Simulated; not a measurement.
# InF3 (R-3c): V_F, q = 0, part 2 of 2

Aim: the structure, spin and electronic states of V_F in InF3 (R-3c) with charge 0. The model is a cell of 64 host atoms with 1 F taken out.

Plane-wave PAW DFT, PBEsol; relaxation and single points of a defect supercell.

So far: Set-up; Geometry, PBEsol.

## 3. Single point on the relaxed structure

Level of this step: plane-wave PAW DFT, PBEsol; single point of a neutral defect supercell on the structure relaxed with PBEsol.

Defect states can disperse in a cell of this size, so the energy is taken again at a 2×2×2 shifted mesh, on the relaxed structure. This run also reports how far each state near the gap is spread, and the spin density at the nuclei.

The sampling is now a 2×2×2 shifted mesh.

q0_M1.point/input.yaml

```yaml
crystal:
  checkpoint: "../q0_M1.relax.run"
  host: checkpoint
basis:
  ecutwfc: 420
  xc_grid: 2
hamiltonian:
  xc: pbesol
kpoints:
  mp_grid: { grid: [2, 2, 2], shift: [0.5, 0.5, 0.5] }
magnetization:
  spin_polarized: true
  initial_magnetization: 1
  spin_locking: { lock_magnetization: hard }
scf:
  occupations: { method: fermi_dirac, width: 0.01 }
  max_iter: 60
output:
  forces: true
  eigenvalues: true
  charged_corrections:
    epsilon: [2.34, 2.34, 2.39]
    static_epsilon: [6.02, 6.02, 6.89]
    defect_position: [0.302145, 0.447855, 0.625]
  eigenstates: { localisation: true }
  populations: true
  efg: {}
checkpoint:
  read: "../q0_M1.relax.run"
  write: "../q0_M1.point.run"
  compress: false
  write_wavefunctions: false
  write_every: 100000
```

Started as:

```sh
dft run input.yaml --threads 4 --pin off --max-ram 6594MiB --backend cpu --events-out ev --progress --plain --runs-dir out
```

Numbers of over 12 decimals in the logs are rounded to 6 here.

Output:

```text
[...]
crystal.checkpoint: the structure is that of <dir>, a `relax` run, at its step 8: its result, under pbesol at a charge of 0 e; 63 atoms read, 0 with a starting moment; crystal.structure_sha256 for this input is
In: output.efg is read without spin–orbit coupling, which moves field gradients at and beside such atoms by some per cent and up to a factor of two; PAW files take it under magnetization.noncollinear and magnetization.spin_orbit
[...]
Crystal: 63 atoms, lattice volume = 974.261 Å³
Basis set: ecut = 420 eV, 19017 PW (Γ), exchange–correlation on 160×160×160 points (8 copies of the dense FFT grid, shifted against one another)
Bands: 332, of which v1, the nominal top of the filled ones, is band 269 counted from 1 (268 counted from 0)
Symmetry: 1 space group operations
[...]
k-points: 4 of 8 (time reversal used)
[...]
Stability of the state it starts from, as read at its close in the collinear treatment: not read negative (Ritz values of 1 − χ₀K, real part plus size of imaginary part, from 1.0 to 1.7, by its mixing steps under no symmetry); [...]
Starting moments: Σ|m| = 1 μB on 63 of 63 sites; this step starts from the density that it was given
[...]
iter 1 solved again at ethr=6.93e-6 eV; its pass at ethr=3.10e-3 eV (dr2=3.72e-2 eV) is discarded
[...]
SCF iter   9: F=-126050.694179 eV  HF=-126050.694179 eV  |F-HF|=2.24e-9  |Δ(HF+E_count)|=   1.32e-7  Δρ=7.47e-7 (↑7.47e-7 ↓7.46e-7)  dr2=1.66e-8  dr2_m=2.76e-11  M=1.000 μB ∫|m|=1.069 μB  ethr=1.14e-11  ⟨swp⟩=4.6  Hψ=7553  notcnv=0
SCF 1 converged in 9 iterations: F = -126050.694179 eV  dr2 = 1.66e-8
[...]
SCF converged after 9 iterations
[...]
Magnetization: 1.0000 μB (269.0000 up, 268.0000 down)
Absolute magnetization: 1.0281 μB (∫|ρ↑−ρ↓|, with the PAW one-centre terms)
[...]
Per-site moments (μB) at R_I (Å): [(0.00390416, 0.852250), (0.00499075, 0.859039), (0.00393389, 0.855977), [... 60 left out ...]
Free energy (F): -126050.694179 eV
[...]
Internal energy: -126050.694179 eV  (E = F + TS)
E sigma→0 (E₀):  -126050.694179 eV
Fermi energy:    5.228759 (↑ 5.655206, ↓ 2.951236) eV
[...]
--- Forces (eV/Å), atoms counted from 1 ---
  atom   1  In     0.01396432     0.05989995     0.02440097
  atom   2  In     0.00317594    -0.00045308     0.01888065
  [... 7 atoms left out ...]
  atom  10  In    -0.03738560     0.17849845     0.10531019
  atom  11  F      0.14255302    -0.08243619     0.10088689
  atom  12  F     -0.10367873    -0.10569175     0.09578903
  [... 1 atom left out ...]
  atom  14  F      0.10151198     0.06376684    -0.10960613
  atom  15  F     -0.12057578     0.02810031    -0.10163031
  [... 2 atoms left out ...]
  atom  18  F     -0.10810298     0.10923948    -0.09963061
  [... 10 atoms left out ...]
  atom  29  F     -0.12210163    -0.02807126     0.10315691
  [... 5 atoms left out ...]
  atom  35  F      0.14293037     0.08189999    -0.10060408
  [... 10 atoms left out ...]
  atom  46  F      0.10448594    -0.06627341     0.11318818
  [... 9 atoms left out ...]
  atom  56  In    -0.03833620    -0.18224343    -0.10880024
  [... 7 atoms left out ...]
  max |Σ_I F_I| component: 2.28e-5 eV/Å
--- PAW observables at the nuclei: V_zz in 10²¹ V/m², potentials from the cell's mean, atoms counted from 1 ---
  [... 18 lines on atoms farther from the defect left out ...]
  atom  10  In V_zz =    +9.456607   η = 0.1211   by run symmetry: allowed
            electrostatic potential = -7933.331537 V   contact ρ = 1131270.383348 e/Å³   contact ρ_s (e/Å³): all electrons +18.211702, valence +17.954362
  atom  11  F  V_zz =   +13.356133   η = 0.2978   by run symmetry: allowed
[...]
atom  12  F  V_zz =   +14.581126   η = 0.1588   by run symmetry: allowed
[...]
atom  14  F  V_zz =   +13.307156   η = 0.3285   by run symmetry: allowed
[...]
atom  15  F  V_zz =   +14.240764   η = 0.1090   by run symmetry: allowed
[...]
atom  18  F  V_zz =   +14.587231   η = 0.1578   by run symmetry: allowed
[...]
atom  29  F  V_zz =   +14.243113   η = 0.1082   by run symmetry: allowed
[...]
atom  35  F  V_zz =   +13.346968   η = 0.2986   by run symmetry: allowed
[...]
atom  46  F  V_zz =   +13.298812   η = 0.3298   by run symmetry: allowed
[...]
atom  56  In V_zz =    +9.453220   η = 0.1221   by run symmetry: allowed
[...]
--- Band table (eV; the first three rows and the last of 8) ---
[...]
[... further k-points left out ...]
--- Löwdin populations: 63 sites ---
  site symbol       q [e]    m [muB]
     0     In     11.5438     0.0271
     1     In     11.5335     0.0257
  [... 7 atoms left out ...]
     9     In     11.5985     0.1575
    10      F      7.4559     0.0115
    11      F      7.4591     0.0113
  [... 1 atom left out ...]
    13      F      7.4561     0.0109
    14      F      7.4588     0.0111
  [... 2 atoms left out ...]
    17      F      7.4591     0.0112
  [... 10 atoms left out ...]
    28      F      7.4588     0.0110
  [... 5 atoms left out ...]
    34      F      7.4560     0.0114
  [... 10 atoms left out ...]
    45      F      7.4561     0.0108
  [... 9 atoms left out ...]
    55     In     11.5975     0.1563
  [... 7 atoms left out ...]
  spilling = 0.002921 (of n_electrons = 537.000000)
```

It took 2.9 min on 4 threads of Intel Xeon Platinum 8488C (Sapphire Rapids), shared host; peak memory 4.3 GiB.

Under PBEsol at a 2×2×2 shifted mesh the largest force component on this structure is 0.18 eV/Å, so it isn't at rest in these settings.

States next to the filling edge at the first k-point, on the run's own zero (eigenstates.tsv). The participation number counts the atoms that a state is spread over, of 63; bands count from 0.

```
spin  band  energy (eV)  occupation  participation  largest share on  share
down   262        0.775        1.00           24.1                F8   0.09
down   263        0.788        1.00           32.0                F6   0.07
down   264        0.793        1.00           33.8               F63   0.08
down   265        0.839        1.00           41.1               F60   0.04
down   266        0.844        1.00           32.6               F63   0.06
down   267        0.856        1.00           32.0                F4   0.05
down   268        5.042        0.00           48.3              In10   0.06
down   269        6.297        0.00           30.6              In10   0.10
down   270        6.825        0.00           16.5              In10   0.15
down   271        6.989        0.00           36.5              In56   0.07
down   272        7.319        0.00           36.8              In32   0.06
  up   263        0.780        1.00           31.7                F6   0.07
  up   264        0.786        1.00           33.1               F63   0.08
  up   265        0.830        1.00           41.5               F60   0.04
  up   266        0.835        1.00           31.2               F63   0.06
  up   267        0.848        1.00           31.5                F4   0.05
  up   268        4.952        1.00           42.4              In10   0.07
  up   269        6.174        0.00           25.9              In10   0.11
  up   270        6.676        0.00           15.8              In10   0.15
  up   271        6.902        0.00           41.1              In56   0.05
  up   272        7.287        0.00           37.2              In32   0.06
  up   273        7.351        0.00           39.9              In41   0.07
```

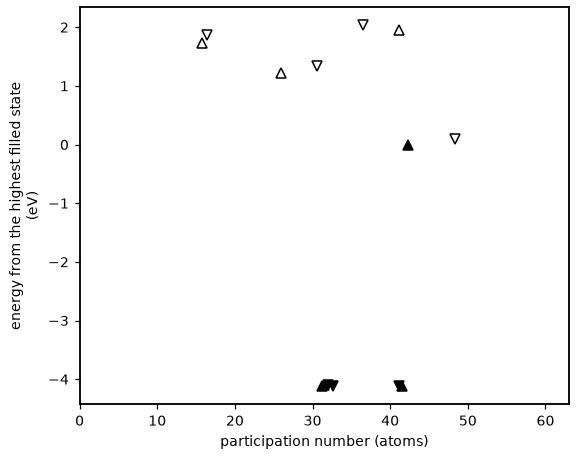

States next to the filling edge at the first k-point: energy against spread. Filled marks are occupied, open marks empty; triangles up and down are the spins.

Valence electrons by atom (Löwdin), nearest atoms first, with the excess over far atoms of the same element, which can also hold differences between inequivalent host sites (the log counts sites from 0):

```
atom  distance from the centre (Å)  electrons  excess
In10                          2.32     11.598   0.062
In56                          2.32     11.598   0.061
 F12                          2.84      7.459  -0.003
 F18                          2.84      7.459  -0.003
 F15                          2.85      7.459  -0.003
 F11                          2.85      7.456  -0.006
 F29                          2.85      7.459  -0.003
 F35                          2.85      7.456  -0.006
```

The atoms' spheres hold 0.35 of the 1 μB, none over 0.03 μB.

Isotropic hyperfine couplings from the contact spin densities (Fermi contact term with core polarisation, no dipolar part), the largest:

```
atom  isotope  distance from the centre (Å)  contact spin density (e/Å³)  A (MHz)
In10    115In                          2.32                         18.2   2659.1
In56    115In                          2.32                         18.1   2636.1
In41    115In                          4.97                         5.16    754.0
In40    115In                          4.97                         5.16    753.7
In24    115In                          4.15                         4.96    724.1
In25    115In                          4.15                         4.96    723.6
In32    115In                          4.74                         4.81    701.8
In33    115In                          4.74                         4.79    698.9
In16    115In                          3.92                         4.49    656.1
In17    115In                          3.92                         4.49    655.4
```

From the caveats of place-levels on the PBEsol run of this state at a 2×2×2 shifted mesh, each cut to its opening words:

- charge 0 (1 μB): a band-filling correction moves a carrier to the host's band edge, which changes its energy by -0.002 eV
- charge 0 (1 μB): its displacements don't fall off away from the defect: farther atoms stand 0.057 Å off the host's places
- charge 0 (1 μB): its moments are held at its close (magnetization.spin_locking), by a field of 0.187 eV a Bohr magneton, and its energy and levels are of the state that this [...]

## 4. Outcome

| Quantity | Value |
| --- | --- |
| charge | 0 |
| total moment | 1.00 μB, locked in the input |
| energy gained in the first finished relaxation of this state as set up | 0.91 eV, from the randomly displaced start |
| largest displacement from the ideal sites | 0.24 Å |
| atoms nearest to the centre | In 2.32, In 2.32, F 2.84, F 2.84, F 2.85, F 2.85, F 2.85, F 2.85 Å |
| states at the filling edge | highest filled above lowest empty |

At charge 0 the cell relaxes by 0.91 eV from its start (a figure that depends in part on that start) in its first finished relaxation; after the last one (PBEsol) atoms stand up to 0.24 Å from the ideal sites. place-levels (PBEsol) holds charge 0 at 1 μB, and puts (+1/0) at 4.22 eV (with band filling) (no change of the lowest state) and (0/−1) at 3.63 eV (with band filling) (no change of the lowest state) above the valence top, with a gap of 4.17 eV. The energy fell by 0.909 eV from the randomly displaced start; against the sites as typed, In56 ends farthest off, by 0.24 Å, once the mean shift is taken out. Under PBEsol at a 2×2×2 shifted mesh, the highest filled level lies above the lowest empty one, over k-points or spin channels, under a smearing of 0.01 eV. Under PBEsol the spin or a carrier reads as spread out; as far as it is, those hyperfine couplings shrink as the cell grows and aren't those of a centre alone. Keep in mind: PBEsol makes the gap too small and tends to spread out bound carriers; spin–orbit coupling, which can matter with heavy atoms, is left out; force components of up to 0.18 eV/Å remain in a run at the final settings.

[Logs are printed without paths, hosts, clocks, repeated set-up lines and the standing remarks that a program may print on its own settings, such as how far it seeks lower states.]

[Hosts, paths, dates, database ids (printed as entryN), source tags and the programs' standing remarks are cut or masked in the printed files.]

[A defect's name tells the site on which it was built; relaxed atoms can leave that site.]

[For some hosts the program warned that the k-mesh of the response run may be too coarse for force constants and the static dielectric constant; such warnings are not shown here.]
